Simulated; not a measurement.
# CaCu5 (P6/mmm): point defect (substitution) in a supercell

What does a point defect do in CaCu5 (P6/mmm)? Aim: a point defect (substitution) in a supercell, for CaCu5 (P6/mmm), run from a script.

All numbers are computed with the Python package of the program. Level of theory: DFT PBEsol, plane waves, PAW.

**1. The structure**

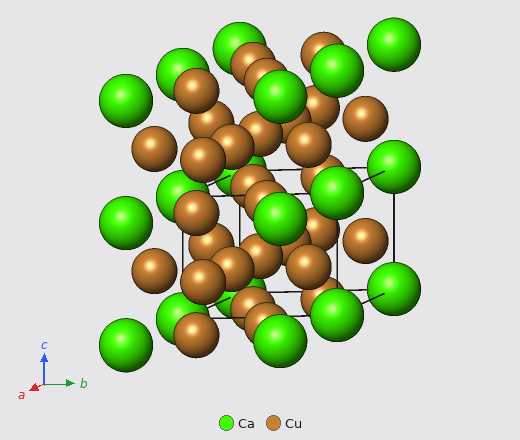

The structure that the script starts from, seen slightly off an axis (calcium green, copper orange). 2×1×2 cells are drawn. Atoms on cell faces are repeated.

No structure file is read: the coordinates are typed or built in the script.

**2. The code**

defect_cacu5.py reads:

```python
from dataclasses import dataclass

import dft as az
import numpy as np


@dataclass(frozen=True)
class Settings:
    width_ev: float = 0.1
    k_spacing: float = 0.55
    ecut: int = 450
    xc: str = "pbesol"


opts = Settings()

vectors = np.array([
    [5.04563, 0.0, 0.0],
    [-2.52281, 4.36964, 0.0],
    [0.0, 0.0, 4.01737],
])
crystal = (
    az.Lattice.of(vectors)
    .atom("Ca", (0.0, 0.0, 0.0))
    .atom("Cu", (1 / 3, 2 / 3, 0.0))
    .atom("Cu", (2 / 3, 1 / 3, 0.0))
    .atom("Cu", (0.5, 0.0, 0.5))
    .atom("Cu", (0.5, 0.5, 0.5))
    .atom("Cu", (0.0, 0.5, 0.5))
)
host = crystal.supercell(1, 1, 2)
defective = host.substitution("Au", at=(2 / 3, 1 / 3, 0.0), replaces="Cu")

def prepare(structure):
    return (
        structure.calculation()
        .pseudopotentials("paw")
        .occupations(az.OccupationsMethod.FERMI_DIRAC, width=opts.width_ev)
        .kpoints(spacing=opts.k_spacing)
        .basis(opts.ecut)
        .functional(opts.xc)
        .band_table()
    )


perfect = prepare(host).run(threads=1, pin="off").report
base = (
    prepare(defective)
    .relax(force_tolerance=0.05, max_steps=25)
)
result = base.run(threads=1, pin="off")
report = result.report

n_host, n_defect = len(perfect["lattice"]["sites"]), len(report["lattice"]["sites"])
print(f"perfect cell: {n_host} atoms, F = {perfect['free_energy_ev']:.4f} eV")
print(f"defect cell:  {n_defect} atoms, F = {report['free_energy_ev']:.4f} eV")
print(f"difference {report['free_energy_ev'] - perfect['free_energy_ev']:.4f} eV (no chemical potentials)")

start = np.array([site.position for site in defective.resolved().sites])
step = np.array([site.position_frac for site in result.lattice.sites]) - start
moved = np.linalg.norm((step - np.round(step)) @ result.lattice.cell_ang, axis=1)
print("relaxation by atom (A):", " ".join(f"{site.symbol}:{d:.3f}" for site, d in zip(result.lattice.sites, moved)))

for label, run in (("perfect", perfect), ("defect", report)):
    levels, filled = np.array(run["eigenvalues_ev"][0]), np.array(run["occupations"][0])
    top = int(np.argmin(np.abs(levels - run["fermi_energy_ev"])))
    window = slice(max(top - 3, 0), top + 4)
    print(label, "levels near E_F at the first k-point:", ", ".join(f"{e - run['fermi_energy_ev']:.2f} ({f:.2f})" for e, f in zip(levels[window], filled[window])))
```

**3. The calls as engine input**

The engine receives this input (first run):

```yaml
crystal:
  lattice:
    - [5.04563, 0.0, 0.0]
    - [-2.52281, 4.36964, 0.0]
    - [0.0, 0.0, 4.01737]
  atoms:
    - { symbol: Ca, position: [0.0, 0.0, 0.0] }
    - { symbol: Cu, position: [0.3333333333333333, 0.6666666666666666, 0.0] }
    - { symbol: Cu, position: [0.6666666666666666, 0.3333333333333333, 0.0] }
    - { symbol: Cu, position: [0.5, 0.0, 0.5] }
    - { symbol: Cu, position: [0.5, 0.5, 0.5] }
    - { symbol: Cu, position: [0.0, 0.5, 0.5] }
  supercell: [1, 1, 2]
basis:
  ecutwfc: 450.0
kpoints:
  mp_grid:
    kspacing: 0.55
hamiltonian:
  xc: pbesol
  pseudopotentials:
    kind: paw
scf:
  occupations:
    method: fermi_dirac
    width: 0.1
output:
  eigenvalues: true
```

**4. Launch**

The run is started by

```
$ python defect_cacu5.py
```

The program printed:

```text
perfect cell: 12 atoms, F = -69476.1200 eV
defect cell:  12 atoms, F = -75895.0192 eV
difference -6418.8992 eV (no chemical potentials)
relaxation by atom (A): Ca:0.000 Cu:0.000 Au:0.000 Cu:0.066 Cu:0.066 Cu:0.066 Ca:0.000 Cu:0.000 Cu:0.000 Cu:0.066 Cu:0.066 Cu:0.066
perfect levels near E_F at the first k-point: -1.63 (2.00), -0.37 (1.95), -0.25 (1.84), 0.17 (0.31), 0.17 (0.31), 0.51 (0.01), 0.51 (0.01)
defect levels near E_F at the first k-point: -1.59 (2.00), -0.36 (1.95), -0.31 (1.92), 0.18 (0.28), 0.18 (0.28), 0.50 (0.01), 0.50 (0.01)
```

Wall time 58 s (1 thread of Intel Xeon Platinum 8375C at 2.90GHz (Ice Lake), shared host); peak memory 0.69 GiB.

**5. Inputs of later runs**

The engine's inputs for the other runs:

Run 2, against run 1:

```diff
@@ -13,0 +14,2 @@
+  defects:
+    - { substitution: { at: 2, symbol: Au } }
@@ -26,0 +29,3 @@
+relax:
+  f_tol: 0.05
+  max_steps: 25
```

**6. What the script built**

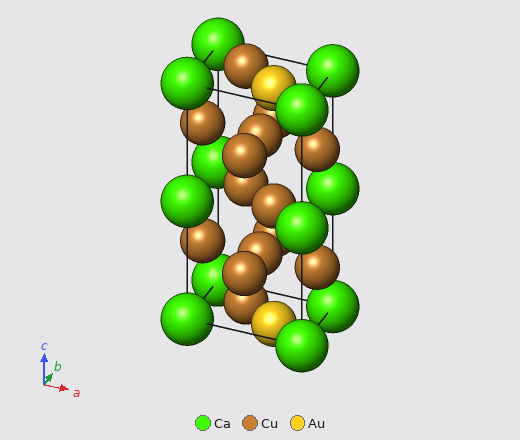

The cell of run 2 as the script built it (12 atoms; calcium green, copper orange, gold amber).

Lines on the test bed's own set-up are left out of the output.

**7. Run by run**

The 2 runs, in the order started:

```tsv
run	kind of run	system	space group at the end	energy (eV/atom)	SCF cycles in all	CPU time (s)
1	single point	CaCu5 (12 atoms)	P6/mmm	-5789.6767	9	7.1
2	relaxation	Ca2Cu9Au (12 atoms)	P-6m2	-6324.5849	28	50
```

Energies are free energies F = E - TS of the smeared occupations. Totals carry meaning only in balanced differences at one level of theory.

**8. The relaxation of run 2, step by step**

Relaxation path:

| step | E - E(step 1) (eV/cell) | largest force component (eV/Å) |
| --- | --- | --- |
| 1 | 0.0000 | 0.6316 |
| 2 | -0.1200 | 0.2759 |
| 3 | -0.1515 | 0.0108 |
| 4 | -0.1515 | 0.0108 |

Step 1 is the start.

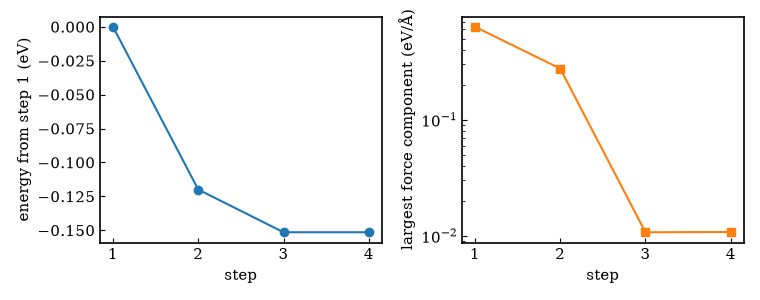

Energy and largest force along the relaxation.

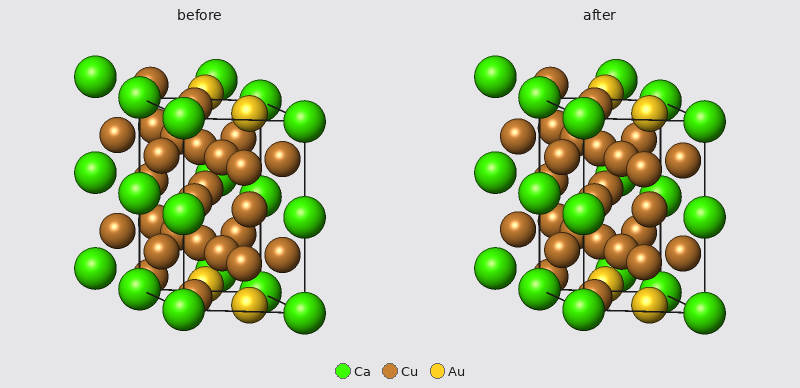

Before and after, at one scale. The change is too small to see at this scale.

**9. Outcome**

| quantity | value |
| --- | --- |
| runs compared | 2 |
| moves of the relaxation of run 2 | 2 |
| energy gained in run 2 | 12.6 meV/atom |
| last largest force component of run 2 | 0.0108 eV/Å |

In words: In CPU time, run 2 (relaxation) cost about 7 times as much as run 1 (single point). A formation energy would need chemical potentials for the atoms added or removed, which the two totals don't give. The cell is small, so the defect feels its images. Run 2: After 2 moves the largest shift is 0.066 Å. Notes:
- The mesh is modest for a metal, so energies can be off by several to tens of meV an atom and pressures by half a GPa or more; differences at equal mesh fare better.
- The difference holds no chemical potentials.
- Errors of mesh and smearing per atom add up over the supercell, so the energy can be off by tenths of an eV.
- Each cell's levels count from its own Fermi level and aren't aligned; one k-point can hide that the defect cell is metallic.
- This cell is a computed structure, which may not be the phase found in nature.
- The supercell is small, so the defect meets its images and the energies aren't those of an isolated defect; a partly filled defect level may also lower its energy by spin or distortion. For a charged cell the difference holds no correction, alignment or term for the electrons' reservoir. Spin-orbit coupling is left out, though heavy elements are present.
